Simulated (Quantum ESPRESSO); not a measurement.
## TlBr (Pm-3m): phonons by level of theory

How much do the vibrations of TlBr (Pm-3m) move from one level of theory to another?

Calculated with Quantum ESPRESSO 7.5; DFT LDA, scalar-relativistic, plane waves, PseudoDojo norm-conserving pseudopotentials.

## 1. The structure

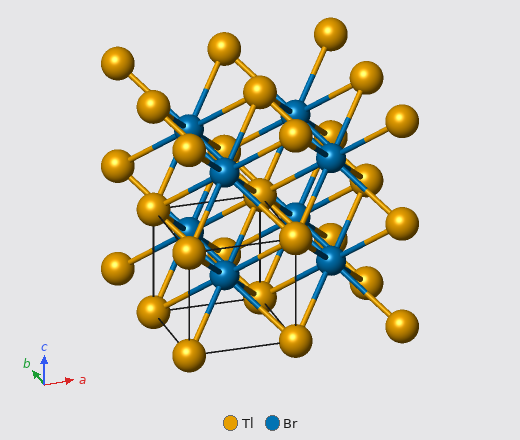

The cell as given, from a free direction (thallium orange, bromine blue). 2×2×2 cells are drawn. Some periodic images of atoms are drawn too.

As a file:

```cif
data_structure
_symmetry_space_group_name_H-M 'P 1'
_symmetry_Int_Tables_number 1
_cell_length_a 3.9800
_cell_length_b 3.9800
_cell_length_c 3.9800
_cell_angle_alpha 90.000
_cell_angle_beta 90.000
_cell_angle_gamma 90.000
_cell_volume 63.04
loop_
_atom_site_label
_atom_site_type_symbol
_atom_site_fract_x
_atom_site_fract_y
_atom_site_fract_z
_atom_site_occupancy
Tl1 Tl 0.00000 0.00000 0.00000 1
Br2 Br 0.50000 0.50000 0.50000 1
```

## 2. A probe with smearing

A cheap run with smearing and empty bands tells whether the crystal has a gap, which decides between fixed occupations and smearing later on.

The input, probe.in:

```
 &control
    calculation='scf',
    prefix='x',
    outdir='./tmp',
    pseudo_dir='./pseudo',
    tprnfor=.true.,
    tstress=.true.,
    verbosity='high',
 /
 &system
    ibrav=0,
    nat=2,
    ntyp=2,
    ecutwfc=62.0,
    occupations='smearing',
    smearing='gaussian',
    degauss=0.01,
 /
 &electrons
    conv_thr=1.0d-07,
    mixing_beta=0.7,
    electron_maxstep=100,
 /
ATOMIC_SPECIES
 Tl    204.3800  Tl.upf
 Br     79.9040  Br.upf
CELL_PARAMETERS angstrom
     3.980000000    0.000000000    0.000000000
     0.000000000    3.980000000    0.000000000
     0.000000000    0.000000000    3.980000000
ATOMIC_POSITIONS crystal
 Tl     0.000000000   0.000000000   0.000000000
 Br     0.500000000   0.500000000   0.500000000
K_POINTS automatic
 4 4 4 0 0 0
```

Launch:

```sh
OMP_NUM_THREADS=1 mpirun -n 4 pw.x -nk 4 -in probe.in > probe.out
```

Output:

```text
[banners, grids, parts of the stress and lines that vanish by symmetry left out]
Program PWSCF v.7.5
     Message from routine setup:
     using ibrav=0 with symmetry is DISCOURAGED, use correct ibrav instead
[...]
kinetic-energy cutoff     =      62.0000  Ry
     charge density cutoff     =     248.0000  Ry
     scf convergence threshold =      1.0E-07
[...]
Exchange-correlation= SLA  PW   NOGX NOGC
                           (   1   4   0   0   0   0   0)
[...]
48 Sym. Ops., with inversion, found
[...]
(     0          1          0      )
                  (     0          0          1      )
[...]
(  0.0000000  1.0000000  0.0000000 )
                  (  0.0000000  0.0000000  1.0000000 )
[...]
(     0         -1          0      )
                  (     0          0          1      )
[...]
(  0.0000000 -1.0000000  0.0000000 )
[...]
(     0          0          1      )
                  (     1          0          0      )
[...]
( -1.0000000  0.0000000  0.0000000 )
                  (  0.0000000  1.0000000  0.0000000 )
[...]
number of k points=    10  Gaussian smearing, width (Ry)=  0.0100
[...]
End of self-consistent calculation
[...]
the Fermi energy is     5.7768 ev
!    total energy              =    -153.02000221 Ry
[...]
convergence has been achieved in   7 iterations
[...]
atom    1 type  1   force =     0.00000000    0.00000000    0.00000000
     atom    2 type  2   force =     0.00000000    0.00000000    0.00000000
[...]
Total force =     0.000000     Total SCF correction =     0.000000
[...]
total   stress  (Ry/bohr**3)                   (kbar)     P=      -26.43
[...]
XML data file, charge density, pseudopotentials, collected wavefunctions

   JOB DONE.
```

It took 3.7 s on 4 MPI ranks of Intel Xeon at 2.70GHz, shared host; 13 s of CPU time.

This step gave:

```yaml
volume_per_atom: 31.52 Å³
pressure: -2.643 GPa
gap_on_the_k_mesh: 1.665 eV
```

A gap of 1.7 eV opens on this mesh, so the crystal is taken as an insulator; the start stands at -2.6 GPa.

## 3. Relaxing the cell and atoms

The relaxation runs at a cutoff a fifth above that of the response, since stress converges more slowly with the basis than frequencies do. Forces and stress are brought to rest with tight thresholds.

The input, relax.in:

```
 &control
    calculation='vc-relax',
    prefix='x',
    outdir='./tmp',
    pseudo_dir='./pseudo',
    tprnfor=.true.,
    tstress=.true.,
    forc_conv_thr=2.0d-05,
    etot_conv_thr=1.0d-07,
    nstep=40,
 /
 &system
    ibrav=0,
    nat=2,
    ntyp=2,
    ecutwfc=74,
    occupations='fixed',
    nbnd=12,
 /
 &electrons
    conv_thr=1.0d-11,
    mixing_beta=0.7,
    electron_maxstep=100,
 /
 &ions
 /
 &cell
    press_conv_thr=0.2,
 /
ATOMIC_SPECIES
 Tl    204.3800  Tl.upf
 Br     79.9040  Br.upf
CELL_PARAMETERS angstrom
     3.980000000    0.000000000    0.000000000
     0.000000000    3.980000000    0.000000000
     0.000000000    0.000000000    3.980000000
ATOMIC_POSITIONS crystal
 Tl     0.000000000   0.000000000   0.000000000
 Br     0.500000000   0.500000000   0.500000000
K_POINTS automatic
 6 6 6 0 0 0
```

Launch:

```sh
OMP_NUM_THREADS=1 mpirun -n 4 pw.x -nk 4 -in relax.in > relax.out
```

Output:

```text
[banners, grids, parts of the stress and lines that vanish by symmetry left out]
[banner, memory and clock lines left out]
Program PWSCF v.7.5

[...]
kinetic-energy cutoff     =      74.0000  Ry
     charge density cutoff     =     296.0000  Ry
     scf convergence threshold =      1.0E-11
[...]
energy convergence thresh.=      1.0E-07
     force convergence thresh. =      2.0E-05
     press convergence thresh. =      2.0E-01
     Exchange-correlation= SLA  PW   NOGX NOGC
                           (   1   4   0   0   0   0   0)
[...]
48 Sym. Ops., with inversion, found
[...]
number of k points=    20
[...]
End of self-consistent calculation
[...]
highest occupied, lowest unoccupied level (ev):     4.9667    6.6413
!    total energy              =    -153.02104466 Ry
[...]
convergence has been achieved in  11 iterations
[...]
atom    1 type  1   force =     0.00000000    0.00000000    0.00000000
     atom    2 type  2   force =     0.00000000    0.00000000    0.00000000
     Total force =     0.000000     Total SCF correction =     0.000000
[...]
total   stress  (Ry/bohr**3)                   (kbar)     P=      -27.64
[...]
number of bfgs steps    =   0
[...]
CELL_PARAMETERS (angstrom)
[...]
ATOMIC_POSITIONS (crystal)
Tl               0.0000000000        0.0000000000        0.0000000000
Br               0.5000000000        0.5000000000        0.5000000000
[...]
New effective cutoffs (rho, wfc):  298.71   74.70
[...]
End of self-consistent calculation
[...]
highest occupied, lowest unoccupied level (ev):     5.1623    6.8004
!    total energy              =    -153.02211173 Ry
[...]
convergence has been achieved in   8 iterations
[...]
atom    1 type  1   force =     0.00000000    0.00000000    0.00000000
     atom    2 type  2   force =     0.00000000    0.00000000    0.00000000
     Total force =     0.000000     Total SCF correction =     0.000000
[...]
total   stress  (Ry/bohr**3)                   (kbar)     P=      -24.93
[...]
number of bfgs steps    =   1
[...]
WARNING: bfgs curvature condition failed, Theta= 0.895
[...]
CELL_PARAMETERS (angstrom)
[...]
ATOMIC_POSITIONS (crystal)
Tl               0.0000000000        0.0000000000        0.0000000000
Br               0.5000000000        0.5000000000        0.5000000000
[...]
New effective cutoffs (rho, wfc):  302.99   75.77
[...]
End of self-consistent calculation
[...]
highest occupied, lowest unoccupied level (ev):     5.4646    7.0459
!    total energy              =    -153.02347780 Ry
[...]
convergence has been achieved in   9 iterations
[...]
atom    1 type  1   force =     0.00000000    0.00000000    0.00000000
     atom    2 type  2   force =     0.00000000    0.00000000    0.00000000
     Total force =     0.000000     Total SCF correction =     0.000000
[...]
total   stress  (Ry/bohr**3)                   (kbar)     P=      -20.39
[...]
number of bfgs steps    =   2
[...]
CELL_PARAMETERS (angstrom)
[...]
ATOMIC_POSITIONS (crystal)
[...]
New effective cutoffs (rho, wfc):  309.57   77.41
[...]
End of self-consistent calculation
[...]
atom    2 type  2   force =     0.00000000    0.00000000    0.00000000
     Total force =     0.000000     Total SCF correction =     0.000000
[...]
total   stress  (Ry/bohr**3)                   (kbar)     P=        2.41
[...]
number of bfgs steps    =   4
[...]
CELL_PARAMETERS (angstrom)
[...]
ATOMIC_POSITIONS (crystal)
[...]
New effective cutoffs (rho, wfc):  317.99   79.52
[...]
highest occupied, lowest unoccupied level (ev):     6.5577    7.9299
!    total energy              =    -153.02564078 Ry
[...]
convergence has been achieved in   9 iterations
[...]
atom    1 type  1   force =     0.00000000    0.00000000    0.00000000
     atom    2 type  2   force =     0.00000000    0.00000000    0.00000000
     Total force =     0.000000     Total SCF correction =     0.000000
[...]
total   stress  (Ry/bohr**3)                   (kbar)     P=       -0.21
[...]
number of bfgs steps    =   5
[...]
CELL_PARAMETERS (angstrom)
[...]
ATOMIC_POSITIONS (crystal)
[...]
New effective cutoffs (rho, wfc):  318.11   79.55
[...]
highest occupied, lowest unoccupied level (ev):     6.5673    7.9376
!    total energy              =    -153.02564094 Ry
[...]
convergence has been achieved in   7 iterations
[...]
atom    1 type  1   force =     0.00000000    0.00000000    0.00000000
     atom    2 type  2   force =     0.00000000    0.00000000    0.00000000
     Total force =     0.000000     Total SCF correction =     0.000000
[...]
total   stress  (Ry/bohr**3)                   (kbar)     P=       -0.00
[...]
number of bfgs steps    =   6
[...]
small trust_radius: resetting bfgs history
[...]
CELL_PARAMETERS (angstrom)
[...]
ATOMIC_POSITIONS (crystal)
[...]
New effective cutoffs (rho, wfc):  318.12   79.55
[...]
End of self-consistent calculation
[...]
highest occupied, lowest unoccupied level (ev):     6.5673    7.9376
!    total energy              =    -153.02564094 Ry
[...]
convergence has been achieved in   3 iterations
[...]
atom    1 type  1   force =     0.00000000    0.00000000    0.00000000
     atom    2 type  2   force =     0.00000000    0.00000000    0.00000000
     Total force =     0.000000     Total SCF correction =     0.000000
[...]
total   stress  (Ry/bohr**3)                   (kbar)     P=       -0.00
[...]
bfgs converged in   8 scf cycles and   7 bfgs steps
[...]
End of BFGS Geometry Optimization
     Final enthalpy           =    -153.0256409418 Ry
     File ./tmp/x.bfgs deleted, as requested
[...]
CELL_PARAMETERS (angstrom)
[...]
ATOMIC_POSITIONS (crystal)
Tl               0.0000000000        0.0000000000        0.0000000000
Br               0.5000000000        0.5000000000        0.5000000000
[...]
Final scf calculation at the relaxed structure.
[...]
kinetic-energy cutoff     =      74.0000  Ry
     charge density cutoff     =     296.0000  Ry
     scf convergence threshold =      1.0E-13
[...]
press convergence thresh. =      2.0E-01
     Exchange-correlation= SLA  PW   NOGX NOGC
                           (   1   4   0   0   0   0   0)
[...]
48 Sym. Ops., with inversion, found
[...]
number of k points=    20
[...]
c_bands:  1 eigenvalues not converged
     c_bands:  1 eigenvalues not converged
[...]
End of self-consistent calculation
[...]
highest occupied, lowest unoccupied level (ev):     6.5673    7.9376
!    total energy              =    -153.02563737 Ry
[...]
convergence has been achieved in  12 iterations
[...]
atom    1 type  1   force =     0.00000000    0.00000000    0.00000000
     atom    2 type  2   force =     0.00000000    0.00000000    0.00000000
     Total force =     0.000000     Total SCF correction =     0.000000
[...]
total   stress  (Ry/bohr**3)                   (kbar)     P=        0.01
[...]
XML data file, charge density, pseudopotentials, collected wavefunctions
```

Wall time 52 s (4 MPI ranks).

Relaxation path:

```csv
step,energy less that of the first step (eV),largest force (eV/Å),pressure (GPa),volume (Å³)
1,0.0000,0.0000,-2.76,63.04
2,-0.0145,0.0000,-2.49,62.16
3,-0.0331,0.0000,-2.04,60.85
4,-0.0530,0.0000,-1.24,58.92
5,-0.0622,0.0000,0.24,56.16
6,-0.0625,0.0000,-0.02,56.60
7,-0.0625,0.0000,0.00,56.56
8,-0.0625,0.0000,0.00,56.56
9,-0.0625,0.0000,0.00,56.56
```

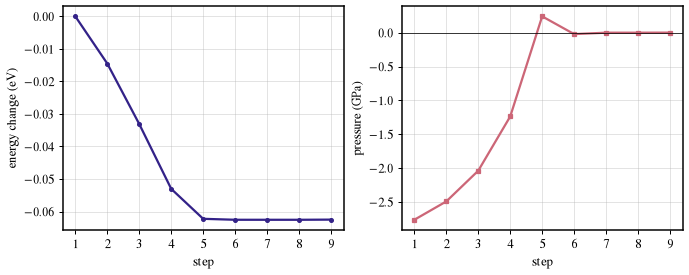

Energy and pressure along the relaxation.

```csv
"conventional cell, symmetrised",before,after,change
a (Å),3.980,3.839,-3.6 %
b (Å),3.980,3.839,-3.6 %
c (Å),3.980,3.839,-3.6 %
volume (Å³/atom),31.52,28.28,-10.3 %
```

Final coordinates:

```
Tl Br
1.0
     3.83859    0.00000    0.00000
     0.00000    3.83859    0.00000
     0.00000    0.00000    3.83859
Tl Br
1 1
Direct
  0.00000 0.00000 0.00000
  0.50000 0.50000 0.50000
```

The last row of the table of steps is pw.x's closing run on a basis chosen anew for the final cell, so its energy can jump.

Numbers from this step:

```
volume per atom   : 28.28 Å³
pressure          : 0.001 GPa
gap on the k-mesh : 1.370 eV
```

The volume changes by -10.3 % from the cell with which this run began.

## 4. Ground state

The response is built on this ground state, so it is converged far tighter than an energy would need. With a gap, occupations are fixed, which also allows the response to an electric field.

The input, scf.in:

```
 &control
    calculation='scf',
    prefix='x',
    outdir='./tmp',
    pseudo_dir='./pseudo',
    tprnfor=.true.,
    tstress=.true.,
 /
 &system
    ibrav=0,
    nat=2,
    ntyp=2,
    ecutwfc=62.0,
    occupations='fixed',
    nbnd=12,
 /
 &electrons
    conv_thr=1.0d-12,
    mixing_beta=0.7,
    electron_maxstep=100,
 /
ATOMIC_SPECIES
 Tl    204.3800  Tl.upf
 Br     79.9040  Br.upf
CELL_PARAMETERS angstrom
     3.838590001    0.000000000    0.000000000
     0.000000000    3.838590001    0.000000000
     0.000000000    0.000000000    3.838590001
ATOMIC_POSITIONS crystal
 Tl     0.000000000   0.000000000   0.000000000
 Br     0.500000000   0.500000000   0.500000000
K_POINTS automatic
 6 6 6 0 0 0
```

Launch:

```sh
OMP_NUM_THREADS=1 mpirun -n 4 pw.x -nk 4 -in scf.in > scf.out
```

Output:

```text
[banners, grids, parts of the stress and lines that vanish by symmetry left out]
[banner, memory and clock lines left out]
Program PWSCF v.7.5

[...]
kinetic-energy cutoff     =      62.0000  Ry
     charge density cutoff     =     248.0000  Ry
     scf convergence threshold =      1.0E-12
[...]
Exchange-correlation= SLA  PW   NOGX NOGC
                           (   1   4   0   0   0   0   0)
[...]
48 Sym. Ops., with inversion, found
[...]
number of k points=    20
[...]
End of self-consistent calculation
[...]
highest occupied, lowest unoccupied level (ev):     6.5674    7.9376
!    total energy              =    -153.02559361 Ry
[...]
convergence has been achieved in  11 iterations
[...]
atom    1 type  1   force =     0.00000000    0.00000000    0.00000000
     atom    2 type  2   force =     0.00000000    0.00000000    0.00000000
     Total force =     0.000000     Total SCF correction =     0.000000
[...]
total   stress  (Ry/bohr**3)                   (kbar)     P=       -0.16
[...]
XML data file, charge density, pseudopotentials, collected wavefunctions
```

Wall time 5.9 s (4 MPI ranks).

Numbers from this step:

| Item | Value |
| --- | --- |
| pressure | -0.016 GPa |

The cell stands at -0.016 GPa, close enough for phonons.

(Continued in part 2 of 4.)

[Host names and launcher messages were left out of these logs when they were recorded.]

[Logs are printed without paths, hosts, clocks, repeated set-up lines and the standing remarks that a program may print on its own settings, such as how far it seeks lower states.]

[Hosts, paths, dates, database ids (printed as entryN), source tags and the programs' standing remarks are cut or masked in the printed files.]
